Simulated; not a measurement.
# SnSe: densities and their differences, part 2 of 3

For SnSe at its listed geometry, this session asks how the density differs from that of free atoms, which states sit where, where an added electron goes, how compression changes the bonding charge, how the functional moves the density and where a hole goes.

DFT PBE, scalar-relativistic, plane waves, PAW. The steps go on from the part before.

## 6. The cell at 94 % of its volume

Fractional coordinates and the k mesh are kept.

input.yaml reads:

```yaml
crystal:
  lattice:
    - [4.197847211, 0.0, 0.0]
    - [0.0, 4.197847211, 0.0]
    - [0.0, 0.0, 10.7663293357]
  atoms:
    - { symbol: Sn, position: [0.5, 0.0, 0.37222911] }
    - { symbol: Sn, position: [0.0, 0.5, 0.62777089] }
    - { symbol: Se, position: [0.5, 0.0, 0.61603949] }
    - { symbol: Se, position: [0.0, 0.5, 0.38396051] }
basis:
  ecutwfc: 500
  fft_grid_basis: typed
kpoints:
  mp_grid: { grid: [8, 8, 4] }
hamiltonian:
  xc: pbe
  pseudopotentials: { kind: paw }
scf:
  occupations: { method: gaussian, width: 0.05 }
output:
  forces: true
  stress: true
  eigenvalues: true
  bader: true
  write_density: true
  volumetric_format: npy
  elf: true
```

On the command line:

```
> dft run input.yaml --threads 1 --pin off --max-ram 2560MiB --backend cpu --events-out ev --progress --plain --runs-dir out
```

What it wrote:

```text
Warning: RAYON_NUM_THREADS=1 ignored (pool sized by the plan → 1); use --threads N
Engine: dft, aarch64-unknown-linux-gnu
Pseudopotentials: kind: paw
Pseudopotential: Sn, paw, valence charge 14, recommended cutoff 420 eV (normal), Sn.paw
Pseudopotential: Se, paw, valence charge 16, recommended cutoff 420 eV (normal), Se.paw
Functional definition: PBE
  parameter kappa = 0.804
  parameter beta = 0.06672455060314922
  exchange = pbe_x(kappa = kappa, mu = beta*pi^2/3)
  correlation = pbe_c(beta = beta)
Crystal: 4 atoms, lattice volume = 189.723 Å³
Basis set: ecut = 500 eV, 4791 PW (Γ), exchange–correlation on 64×64×160 points (8 copies of the dense FFT grid, shifted against one another)
Bands: 36, of which v1, the nominal top of the filled ones, is band 30 counted from 1 (29 counted from 0)
Symmetry: 16 space group operations
Space group: P4/nmm (ITA 129), of the structure as read, at distance tolerance 5.7e-5 Å
k-points: 45 of 256
Non-local potential: Sn, projectors of the file, l = 0: 2, l = 1: 2, l = 2: 2, l = 3: 2
Non-local potential: Se, projectors of the file, l = 0: 2, l = 1: 2, l = 2: 3, l = 3: 1
PAW form: soft (Blöchl's): semilocal exchange-correlation on the pseudo side does not see the compensation charge
PAW one-centre angular grid: Sn, 590 points (default); XC on 64 Gauss nodes
PAW one-centre angular grid: Se, 590 points (default); XC on 64 Gauss nodes
Initial density: superposition of atomic densities (neutral atoms: chi_scale 0, normalization atom), corrected by the library's trained network
Initial wavefunctions: pseudopotential atomic-orbital guess
Functional: x = pbe(κ = 0.804, μ = 0.2195149727645171), c = pbe(β = 0.06672455060314922)
SCF iter   1: F=—  HF=-22988.019124 eV  |F-HF|=—  |Δ(HF+E_count)|=         —  Δρ=1.11e-3  dr2=8.23e-3  ethr=1.77e-3  ⟨swp⟩=6.9  Hψ=6789  notcnv=0  defer=1
preconditioner: auto → Resta (q_TF=auto, 2.252 Å⁻¹)  ε∞=2.1  [insulator: Δε(μ)=0.943 eV  Ē_g=16.626 eV  σ=0.050 eV  W_gap=1.00  n_scr=38 (ndim 8)  ℏωp=17.1 eV  f_vac=0.428  D(μ)=0.00/eV (n_scr^D=0)  ε∞_Penn≈2.1  vacuum switching on, ρ_ref=2.0e-2 e/Å³]
SCF iter   2: F=—  HF=-22988.016621 eV  |F-HF|=—  |Δ(HF+E_count)|=   2.50e-3  Δρ=6.72e-4  dr2=2.15e-3  ethr=1.37e-5  ⟨swp⟩=2.5  Hψ=3109  notcnv=0  defer=25
SCF iter   3: F=—  HF=-22988.016521 eV  |F-HF|=—  |Δ(HF+E_count)|=   1.01e-4  Δρ=3.42e-4  dr2=1.89e-4  ethr=3.59e-6  ⟨swp⟩=2.0  Hψ=2955  notcnv=0  defer=25
SCF iter   4: F=—  HF=-22988.016398 eV  |F-HF|=—  |Δ(HF+E_count)|=   1.23e-4  Δρ=1.38e-4  dr2=3.06e-5  ethr=3.15e-7  ⟨swp⟩=2.0  Hψ=2896  notcnv=0  defer=25
SCF iter   5: F=—  HF=-22988.016445 eV  |F-HF|=—  |Δ(HF+E_count)|=   4.75e-5  Δρ=6.67e-5  dr2=1.17e-5  ethr=5.09e-8  ⟨swp⟩=3.0  Hψ=3643  notcnv=0  defer=25
SCF iter   6: F=—  HF=-22988.016441 eV  |F-HF|=—  |Δ(HF+E_count)|=   4.86e-6  Δρ=1.88e-5  dr2=6.88e-7  ethr=1.94e-8  ⟨swp⟩=2.0  Hψ=2448  notcnv=0  defer=27
SCF iter   7: F=-22988.016440 eV  HF=-22988.016440 eV  |F-HF|=3.02e-9  |Δ(HF+E_count)|=   2.41e-7  Δρ=2.52e-6  dr2=1.15e-8  ethr=1.67e-10  ⟨swp⟩=8.8  Hψ=7918  notcnv=0
SCF 1 converged in 7 iterations: F = -22988.016440 eV  dr2 = 1.15e-8
SCF converged after 7 iterations
Free energy (F): -22988.016440 eV
Harris-Foulkes:  -22988.016440 eV  (|F-HF|=3.02e-9)
Internal energy: -22988.016440 eV  (E = F + TS)
E sigma→0 (E₀):  -22988.016440 eV
Fermi energy:    3.792334 eV
--- Per-component energies (eV) ---
  E_band       = -1285.417915
  E_kinetic    = 610.438150
  E_local      = -16422.050305  (includes V_loc(G=0)·N_el)
  E_nonlocal   = -1257.178862
  E_hartree    = 8218.256394
  E_xc         = -976.102203
  E_vxc        = -390.914382  (∫ρ·V_xc dr)
  E_paw        = -12088.867427  (= ΣΔE_a)
  E_vpaw       = -262.228147  (= ΣTr[D̂ρ^β])
  E_aug_tail   = -0.000423  (compensation charges beyond the density's cutoff)
  E_ewald      = -1072.511764
  E_smearing   = -0.000000  (= −TS)
  E_closure    = 0.000000  (closes the sum)
  Σ components = -22988.016440   (vs F -22988.016440, Δ=0.00e0)
--- Forces (eV/Å), atoms counted from 1 ---
  atom   1  Sn     0.00000000     0.00000000    -0.61182628
  atom   2  Sn     0.00000000     0.00000000     0.61182628
  atom   3  Se    -0.00000000     0.00000000     0.60598254
  atom   4  Se    -0.00000000     0.00000000    -0.60598254
  max |Σ_I F_I| component: 1.11e-16 eV/Å
--- Stress (GPa, compression-positive) ---
        2.535593       0.000000       0.000000
        0.000000       2.535593       0.000000
        0.000000       0.000000       2.696868
  P = ⅓ Tr σ = 2.5894 GPa (25.894 kbar)
--- Band table (eV; the first three rows and the last of 45) ---
  k-point 0: bands = ["-44.1212", "-44.1210", "-44.1189", "-44.1188", "-44.1140", "-44.1139", "-44.1119", "-44.1119", "-44.1116", "-44.1116", "-18.0549", "-18.0519", "-18.0478", "-18.0458", "-18.0370", "-18.0131", "-18.0044", "-18.0044", "-17.9864", "-17.9864", "-10.6537", "-9.2796", "-3.2480", "-1.8195", "-0.4952", "-0.2199", "-0.2199", "1.2118", "1.2118", "2.8192", "4.6687", "6.5910", "6.6779", "7.7109", "7.7109", "8.7227"]
  k-point 1: bands = ["-44.1212", "-44.1210", "-44.1189", "-44.1188", "-44.1140", "-44.1139", "-44.1119", "-44.1119", "-44.1116", "-44.1116", "-18.0549", "-18.0519", "-18.0478", "-18.0458", "-18.0370", "-18.0131", "-18.0044", "-18.0044", "-17.9864", "-17.9864", "-10.6537", "-9.2796", "-3.2483", "-1.8195", "-0.4918", "-0.2199", "-0.2199", "1.2117", "1.2117", "2.8190", "4.5595", "6.6782", "6.9883", "7.7102", "7.7102", "8.5883"]
  k-point 2: bands = ["-44.1212", "-44.1210", "-44.1189", "-44.1188", "-44.1140", "-44.1139", "-44.1119", "-44.1119", "-44.1116", "-44.1116", "-18.0549", "-18.0519", "-18.0478", "-18.0458", "-18.0370", "-18.0131", "-18.0044", "-18.0044", "-17.9864", "-17.9864", "-10.6537", "-9.2796", "-3.2486", "-1.8195", "-0.4884", "-0.2199", "-0.2199", "1.2117", "1.2117", "2.8187", "4.4679", "6.6784", "7.7096", "7.7096", "7.8729", "7.8759"]
  k-point 44: bands = ["-44.1212", "-44.1212", "-44.1187", "-44.1187", "-44.1139", "-44.1139", "-44.1119", "-44.1119", "-44.1116", "-44.1116", "-18.0767", "-18.0767", "-18.0266", "-18.0266", "-18.0116", "-18.0116", "-18.0107", "-18.0107", "-17.9873", "-17.9873", "-9.2998", "-9.2998", "-2.9682", "-2.9682", "-2.0948", "-2.0948", "-0.4129", "-0.4129", "1.2972", "1.2972", "6.8551", "6.8551", "7.7436", "7.7436", "8.2148", "8.2148"]
--- Bader charges: 4 sites ---
  site symbol  charge [e]  shift [e]
     0     Sn      0.8586     0.0004
     1     Sn      0.8586     0.0004
     2     Se     -0.8586     0.0004
     3     Se     -0.8586     0.0004
  estimated error of the sums over rays = 2.1e-4 e
```

It took 97 s on 1 thread of Arm Neoverse N1, shared host; peak memory 0.59 GiB.

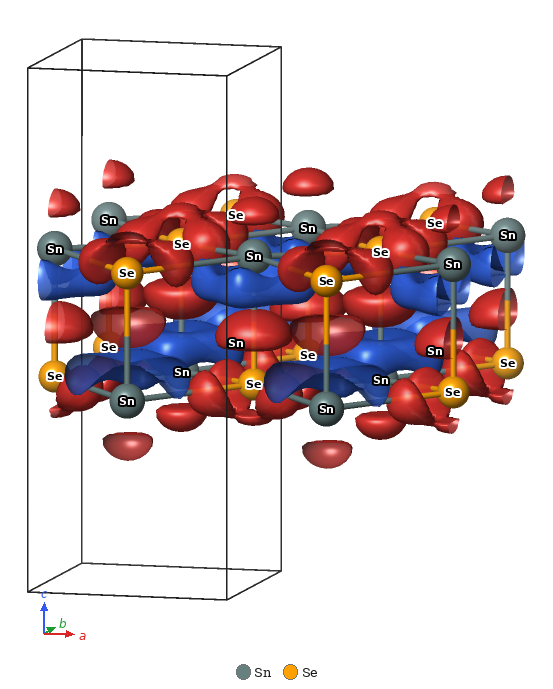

Density of the crystal less the sum of free-atom densities: red surfaces at +0.03 and blue ones at −0.03 e/Å³, in the conventional cell seen slightly off an axis (the regions close to the nuclei are left out).

Read the map: where is density gained and where lost?

- Se–Sn (2.62 Å): Δρ is +0.09 e/Å³ at the midpoint, with a peak of 0.1 e/Å³ 1.1 Å from Se: charge gathers in the bond, as in covalent bonding.
- Se–Sn (2.97 Å): Δρ is +0.03 e/Å³ at the midpoint.
- Outside the cores the largest gain is 0.1 e/Å³, 1.1 Å from a Se nucleus, and the largest loss 0.05 e/Å³, at the edge of the Sn core regions.
- In all about 0.19 e an atom is rearranged against the free atoms.
- Bader charges: Sn +0.86 and Se −0.86 e.

(Part 2 of 3 ends here.)
